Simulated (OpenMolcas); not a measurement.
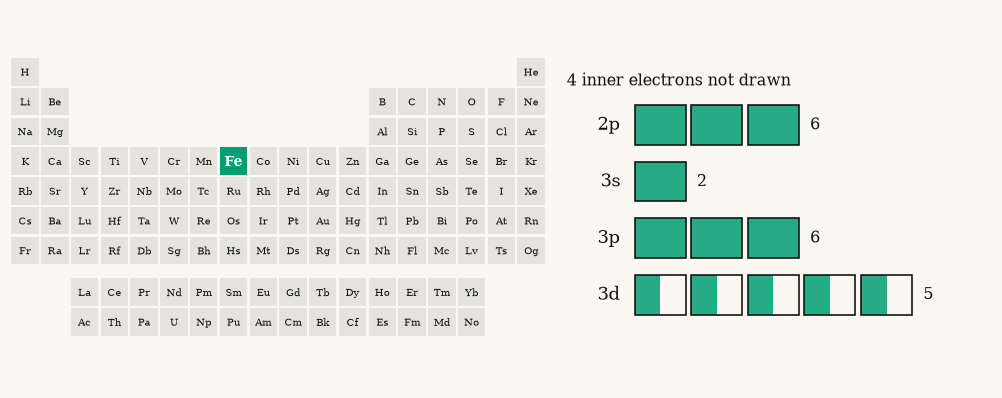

Left, the place of iron in the periodic table; right, the outer shells of the leading configuration of the lowest level: a box for each of the 2l + 1 orbitals, shaded by the share of the shell that is filled, with the electron count at the right.

## Run report: Fe³⁺, multiconfigurational calculation (part 1 of 2)

- system: Fe³⁺, among 5 point charges of −2.6 e at 1.64 Å, square pyramid (C4v), axial distortion 0.94, whose field is part of the energies.
- method: state-averaged CASSCF, active space 5 electrons in the shell 3d, basis ANO-RCC-VDZP, DKH2 scalar Hamiltonian, spin-orbit coupling by RASSI with atomic mean-field integrals (OpenMolcas)

## Key numbers

| quantity | value |
| --- | --- |
| outcome | converged |
| energy of the lowest spin-free term | −1282.24569 hartree |
| energy of the lowest spin-orbit level | −1282.24583 hartree |
| largest spread among components of a term | 0.0 cm⁻¹ |
| hardware | 1 CPU thread, shared host |
| wall time | 22 s |

## Remarks

Without dynamic correlation the splittings between terms come out too large, often by 20 to 50 %. To bear in mind: point charges lack covalency, field too small at true ligand charges; small active space favours high spin, ground spin may be wrong.

## Input file
```
&GATEWAY
Coord
1

Fe 0.0 0.0 0.0
Basis=ANO-RCC-VDZP
Group=NoSym
NoMove
AngMom=0.0 0.0 0.0
AMFI
XField
5 Angstrom 0
1.640000 0.000000 0.000000 -2.600000
0.000000 1.640000 0.000000 -2.600000
-1.640000 0.000000 0.000000 -2.600000
0.000000 -1.640000 0.000000 -2.600000
0.000000 0.000000 1.541600 -2.600000
&SEWARD
&RASSCF
FileOrb=start.orb
Symmetry=1
Spin=6
nActEl=5 0 0
Inactive=9
Ras2=5
CIRoot=1 1 1
SDav=1
CIMx=300
Iter=120 100
PrWF=0.3
OrbListing=Nothing
MaxOrb=0
SupSym
1
10 10 11 12 13 14 23 24 25 26 27
>>> COPY $Project.JobIph JOB001
&RASSCF
FileOrb=start.orb
Symmetry=1
Spin=4
nActEl=5 0 0
Inactive=9
Ras2=5
CIRoot=24 24 1
SDav=24
CIMx=300
Iter=120 100
PrWF=0.3
OrbListing=Nothing
MaxOrb=0
SupSym
1
10 10 11 12 13 14 23 24 25 26 27
>>> COPY $Project.JobIph JOB002
&RASSCF
FileOrb=start.orb
Symmetry=1
Spin=2
nActEl=5 0 0
Inactive=9
Ras2=5
CIRoot=75 75 1
SDav=75
CIMx=300
Iter=120 100
PrWF=0.3
OrbListing=Nothing
MaxOrb=0
SupSym
1
10 10 11 12 13 14 23 24 25 26 27
>>> COPY $Project.JobIph JOB003
&RASSI
NrOfJobIphs=3 1 24 75
1
1 2 3 4 5 6 7 8 9 10 11 12 13 14 15 16 17 18 19 20 21 22 23 24
1 2 3 4 5 6 7 8 9 10 11 12 13 14 15 16 17 18 19 20 21 22 23 24 25 26 27
28 29 30 31 32 33 34 35 36 37 38 39 40 41 42 43 44 45 46 47 48 49 50 51
52 53 54 55 56 57 58 59 60 61 62 63 64 65 66 67 68 69 70 71 72 73 74 75
IphNames
JOB001
JOB002
JOB003
EJob
SpinOrbit
DIPRint=1.0
SOCoupling=1000.0
Subsets=2
Property=9
'ANGMOM' 1 'ANGMOM' 2 'ANGMOM' 3 'MLTPL  1' 1 'MLTPL  1' 2 'MLTPL  1' 3
'AMFI' 1 'AMFI' 2 'AMFI' 3
SOProperty=3
'ANGMOM' 1 'ANGMOM' 2 'ANGMOM' 3
```

The file start.orb holds starting orbitals from an earlier step. A driver script formed the levels outside the program, from RASSI's spin-orbit matrix and the active-space energies, averaged over the components of each term or state.

Launched with:
```bash
OMP_NUM_THREADS=1 MOLCAS_MEM=1689 MOLCAS_PROJECT=a pymolcas a.inp > a.log  # once for each step of the input, in one work folder
```

## The program's output (extracts)
```
--- SEWARD ---
Basis set label: FE.ANO-RCC...5S4P2D1F.

      Electronic valence basis set:
      ------------------
      Associated Effective Charge  26.000000 au
      Associated Actual Charge     26.000000 au
      Nuclear Model: Point charge

      Shell  nPrim  nBasis  Cartesian Spherical Contaminant
         s      21       5        X
         p      15       4        X
         d      10       2                 X
         f       6       1                 X
                  Relativistic Douglas-Kroll-Hess integrals:
                    - DKH order of Hamiltonian: 2
                    - DKH order of Properties : 0
                  Atomic mean-field integrals
--- RASSCF ---
Wave function specifications:
      -----------------------------

      Number of closed shell electrons          18
      Number of electrons in active shells       5
      Max number of holes in RAS1 space          0
      Max nr of electrons in RAS3 space          0
      Number of inactive orbitals                9
      Number of active orbitals                  5
      Number of secondary orbitals              20
      Spin quantum number                      2.5
      State symmetry                             1
Orbital specifications:
      -----------------------

      Symmetry species                           1
                                                 a
      Frozen orbitals                            0
      Inactive orbitals                          9
      Active orbitals                            5
      RAS1 orbitals                              0
      RAS2 orbitals                              5
      RAS3 orbitals                              0
      Secondary orbitals                        20
      Deleted orbitals                           0
      Number of basis functions                 34
      Number of CSFs                             1
      Number of root(s) required                 1
      Iter CI   SX   CI       RASSCF       Energy    max ROT     max BLB   max BLB  Level Ln srch  Step   QN
          iter iter root      energy       change     param      element    value   shift minimum  type update
 Nr of preliminary CI iterations:   1
      Total energies have been shifted. Add                -1000.00 au
        1   1    8    1  -281.99197780    0.00E+00   2.25E-01*  14  27 1  4.26E-01*  0.00   0.00    SX    NO
        2   1    9    1  -282.20329937   -2.11E-01*  1.08E-01*   9  22 1  2.86E-01*  0.00   0.00    SX    NO
        3   1    8    1  -282.22182857   -1.85E-02* -8.04E-02    7  20 1 -1.47E-01*  0.00   0.00    SX    NO
        4   1    8    1  -282.23445441   -1.26E-02* -5.79E-02    9  22 1  1.17E-01*  0.00   0.00    SX    NO
        5   1    8    1  -282.23835180   -3.90E-03*  2.32E-02    8  21 1 -8.53E-02*  0.00   0.56    LS   YES
        6   1    7    1  -282.24560594   -7.25E-03* -3.78E-03   13  26 1  5.76E-03*  0.00   1.11    QN   YES
        7   1    6    1  -282.24568986   -8.39E-05*  8.67E-05    9  22 1  1.06E-03*  0.00   0.98    QN   YES
        8   1    5    1  -282.24569028   -4.14E-07*  1.92E-05    9  22 1  1.26E-04*  0.00   1.14    QN   YES
        9   1    3    1  -282.24569028   -7.05E-09  -3.49E-07    7  20 1 -1.60E-06   0.00   1.00    QN   YES
      Convergence after  9 iterations
       10   1    3    1  -282.24569028   -2.50E-12  -3.49E-07    8  21 1 -2.49E-07   0.00   1.00    QN   YES
      Natural orbitals and occupation numbers for root  1
      sym 1:   1.000000   1.000000   1.000000   1.000000   1.000000
::    RASSCF root number  1 Total energy:  -1282.24569028
--- RASSCF ---
Wave function specifications:
      -----------------------------

      Number of closed shell electrons          18
      Number of electrons in active shells       5
      Max number of holes in RAS1 space          0
      Max nr of electrons in RAS3 space          0
      Number of inactive orbitals                9
      Number of active orbitals                  5
      Number of secondary orbitals              20
      Spin quantum number                      1.5
      State symmetry                             1
Orbital specifications:
      -----------------------

      Symmetry species                           1
                                                 a
      Frozen orbitals                            0
      Inactive orbitals                          9
      Active orbitals                            5
      RAS1 orbitals                              0
      RAS2 orbitals                              5
      RAS3 orbitals                              0
      Secondary orbitals                        20
      Deleted orbitals                           0
      Number of basis functions                 34
      Number of CSFs                            24
      Number of root(s) required                24
      Iter CI   SX   CI       RASSCF       Energy    max ROT     max BLB   max BLB  Level Ln srch  Step   QN
          iter iter root      energy       change     param      element    value   shift minimum  type update
 Nr of preliminary CI iterations:   1
      Total energies have been shifted. Add                -1000.00 au
        1   1    3    0  -282.03137452    0.00E+00  -2.29E-02   12  25 1 -2.43E-02*  0.00   0.00    SX    NO
        2   1    7    0  -282.03238794   -1.01E-03* -1.38E-02    9  21 1 -3.08E-02*  0.00   0.00    SX    NO
        3   1    7    0  -282.03266267   -2.75E-04* -1.16E-02    9  21 1  2.03E-02*  0.00   0.00    SX    NO
        4   1    7    0  -282.03281138   -1.49E-04* -9.06E-03    9  21 1 -1.66E-02*  0.00   0.00    SX    NO
        5   1    7    0  -282.03291133   -9.99E-05* -3.92E-03    9  21 1  1.30E-02*  0.00   0.56    LS   YES
        6   1    5    0  -282.03307006   -1.59E-04* -5.33E-05    9  21 1  2.37E-04*  0.00   1.02    QN   YES
        7   1    3    0  -282.03307010   -3.97E-08* -5.16E-07    8  20 1  4.94E-06   0.00   1.01    QN   YES
        8   1    2    0  -282.03307010   -1.05E-11   1.17E-07    9  21 1  4.44E-07   0.00   1.06    QN   YES
      Convergence after  8 iterations
        9   1    2    0  -282.03307010    4.55E-13   1.17E-07    7  19 1  6.64E-08   0.00   1.06    QN   YES
      Natural orbitals and occupation numbers for root  1
      sym 1:   1.021609   0.968414   1.011978   1.886911   0.111087
      Natural orbitals and occupation numbers for root  2
      sym 1:   1.021609   1.886911   0.111087   1.011978   0.968414
      Natural orbitals and occupation numbers for root  3
      sym 1:   1.914787   1.000000   0.085213   1.000000   1.000000
::    RASSCF root number  1 Total energy:  -1282.12017286
::    RASSCF root number  2 Total energy:  -1282.12017286
::    RASSCF root number  3 Total energy:  -1282.10836651
::    RASSCF root number  4 Total energy:  -1282.09601122
::    RASSCF root number  5 Total energy:  -1282.09601122
::    RASSCF root number  6 Total energy:  -1282.08684914
::    RASSCF root number  7 Total energy:  -1282.08030313
::    RASSCF root number  8 Total energy:  -1282.07888244
::    RASSCF root number  9 Total energy:  -1282.07632808
::    RASSCF root number 10 Total energy:  -1282.06446464
::    RASSCF root number 11 Total energy:  -1282.06446464
::    RASSCF root number 12 Total energy:  -1282.04979504
::    RASSCF root number 13 Total energy:  -1282.03911844
::    RASSCF root number 14 Total energy:  -1282.03492958
::    RASSCF root number 15 Total energy:  -1282.02328825
::    RASSCF root number 16 Total energy:  -1282.02100049
::    RASSCF root number 17 Total energy:  -1282.02100049
::    RASSCF root number 18 Total energy:  -1281.96499530
::    RASSCF root number 19 Total energy:  -1281.96319680
::    RASSCF root number 20 Total energy:  -1281.95851346
::    RASSCF root number 21 Total energy:  -1281.95851346
::    RASSCF root number 22 Total energy:  -1281.93225444
::    RASSCF root number 23 Total energy:  -1281.91752494
::    RASSCF root number 24 Total energy:  -1281.91752494
--- RASSCF ---
Wave function specifications:
      -----------------------------

      Number of closed shell electrons          18
      Number of electrons in active shells       5
      Max number of holes in RAS1 space          0
      Max nr of electrons in RAS3 space          0
      Number of inactive orbitals                9
      Number of active orbitals                  5
      Number of secondary orbitals              20
      Spin quantum number                      0.5
      State symmetry                             1
Orbital specifications:
      -----------------------

      Symmetry species                           1
                                                 a
      Frozen orbitals                            0
      Inactive orbitals                          9
      Active orbitals                            5
      RAS1 orbitals                              0
      RAS2 orbitals                              5
      RAS3 orbitals                              0
      Secondary orbitals                        20
      Deleted orbitals                           0
      Number of basis functions                 34
      Number of CSFs                            75
      Number of root(s) required                75
      Iter CI   SX   CI       RASSCF       Energy    max ROT     max BLB   max BLB  Level Ln srch  Step   QN
          iter iter root      energy       change     param      element    value   shift minimum  type update
 Nr of preliminary CI iterations:   1
      Total energies have been shifted. Add                -1000.00 au
        1   1    4    0  -281.90651651    0.00E+00  -1.19E-02   13  26 1 -1.21E-02*  0.00   0.00    SX    NO
        2   1    7    0  -281.90688300   -3.66E-04* -7.46E-03    8  20 1 -1.86E-02*  0.00   0.00    SX    NO
        3   1    7    0  -281.90697817   -9.52E-05* -6.25E-03    8  20 1  1.23E-02*  0.00   0.00    SX    NO
        4   1    7    0  -281.90703241   -5.42E-05* -4.92E-03    8  20 1 -1.01E-02*  0.00   0.00    SX    NO
        5   1    7    0  -281.90706817   -3.58E-05*  2.15E-03    8  20 1  7.98E-03*  0.00   0.56    LS   YES
        6   1    5    0  -281.90712802   -5.99E-05*  1.98E-05    8  20 1  7.64E-05   0.00   1.01    QN   YES
        7   1    3    0  -281.90712803   -5.68E-09   2.69E-07    7  19 1  1.42E-06   0.00   1.00    QN   YES
      Convergence after  7 iterations
        8   1    3    0  -281.90712803   -9.09E-13   2.69E-07    7  19 1  2.50E-07   0.00   1.00    QN   YES
      Natural orbitals and occupation numbers for root  1
      sym 1:   1.899077   1.038981   0.063715   1.899077   0.099149
      Natural orbitals and occupation numbers for root  2
      sym 1:   1.903348   1.690422   0.308323   1.009908   0.087999
      Natural orbitals and occupation numbers for root  3
      sym 1:   1.690422   1.903348   0.308323   1.009908   0.087999
::    RASSCF root number  1 Total energy:  -1282.07212106
::    RASSCF root number  2 Total energy:  -1282.05345427
::    RASSCF root number  3 Total energy:  -1282.05345427
::    RASSCF root number  4 Total energy:  -1282.03998378
::    RASSCF root number  5 Total energy:  -1282.03748521
::    RASSCF root number  6 Total energy:  -1282.03748521
::    RASSCF root number  7 Total energy:  -1282.03134765
::    RASSCF root number  8 Total energy:  -1282.02925436
::    RASSCF root number  9 Total energy:  -1282.02755248
::    RASSCF root number 10 Total energy:  -1282.02660571
::    RASSCF root number 11 Total energy:  -1282.02660571
::    RASSCF root number 12 Total energy:  -1282.02404958
::    RASSCF root number 13 Total energy:  -1282.00912908
::    RASSCF root number 14 Total energy:  -1282.00867707
::    RASSCF root number 15 Total energy:  -1282.00867707
::    RASSCF root number 16 Total energy:  -1281.99908455
::    RASSCF root number 17 Total energy:  -1281.99533944
::    RASSCF root number 18 Total energy:  -1281.99470891
::    RASSCF root number 19 Total energy:  -1281.99470891
::    RASSCF root number 20 Total energy:  -1281.99458592
::    RASSCF root number 21 Total energy:  -1281.98601905
::    RASSCF root number 22 Total energy:  -1281.98233687
::    RASSCF root number 23 Total energy:  -1281.98233687
::    RASSCF root number 24 Total energy:  -1281.97283904
::    RASSCF root number 25 Total energy:  -1281.97147662
::    RASSCF root number 26 Total energy:  -1281.96670526
::    RASSCF root number 27 Total energy:  -1281.96670526
::    RASSCF root number 28 Total energy:  -1281.96049469
::    RASSCF root number 29 Total energy:  -1281.95579325
::    RASSCF root number 30 Total energy:  -1281.95492512
```

(Continued in part 2.)
